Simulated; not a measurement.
# How phonons limit the conductivity of Cu

Copper (Cu), cubic, space group Fm3̄m (No. 225), with a = 3.629 Å. Computed with PBE: phonons by linear response on 9 × 9 × 9 wavevectors and couplings interpolated to a 48 × 48 × 48 mesh, at the computed lattice constants.

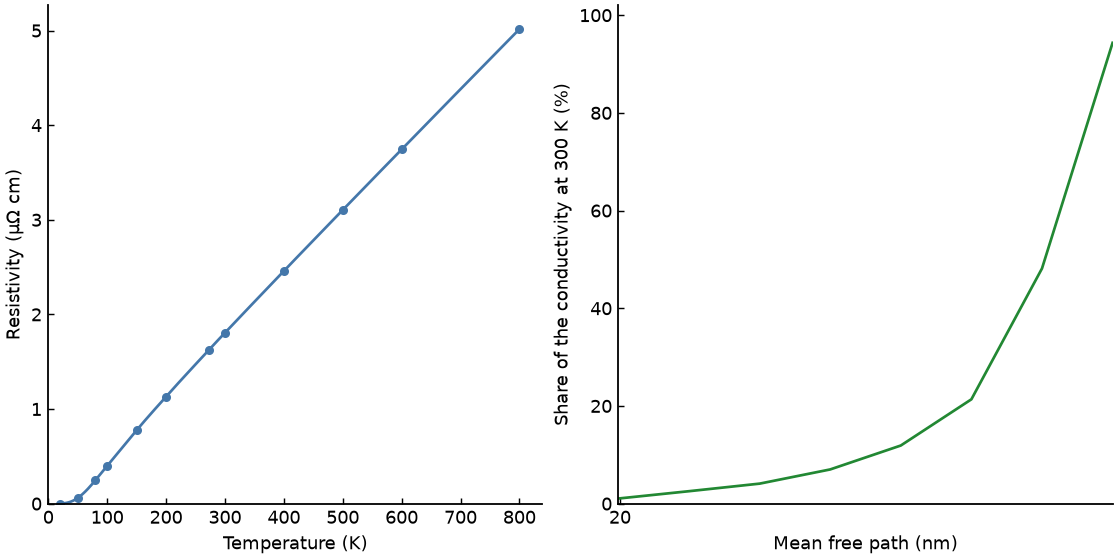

At 300 K scattering by phonons gives 1.81 μΩ cm. The measured resistivity of Cu is 1.73 μΩ cm, so the calculation is 4 % too high. Above room temperature the resistivity rises as T to the power 1.04, almost in proportion to T. Between 20 and 50 K the resistivity rises as T to the power 4.7: fewer phonons are excited, and those that are scatter electrons through small angles. At 300 K electrons with mean free paths under 40 nm carry half of the current; wires thinner than that conduct clearly worse than the bulk. Impurities, defects and surfaces, which add to the resistivity of a real sample, are left out.

Cost of the run (DFPT phonons and electron-phonon coupling, PBE, Cu, 1 atom, k-mesh 27×27×27, cutoff 420 eV, q-mesh 9×9×9, dense mesh 48×48×48): 5.2 min of wall time on 1 × NVIDIA GB200 (shared by up to 2 runs) with 16 threads of Arm Neoverse V2, shared host.
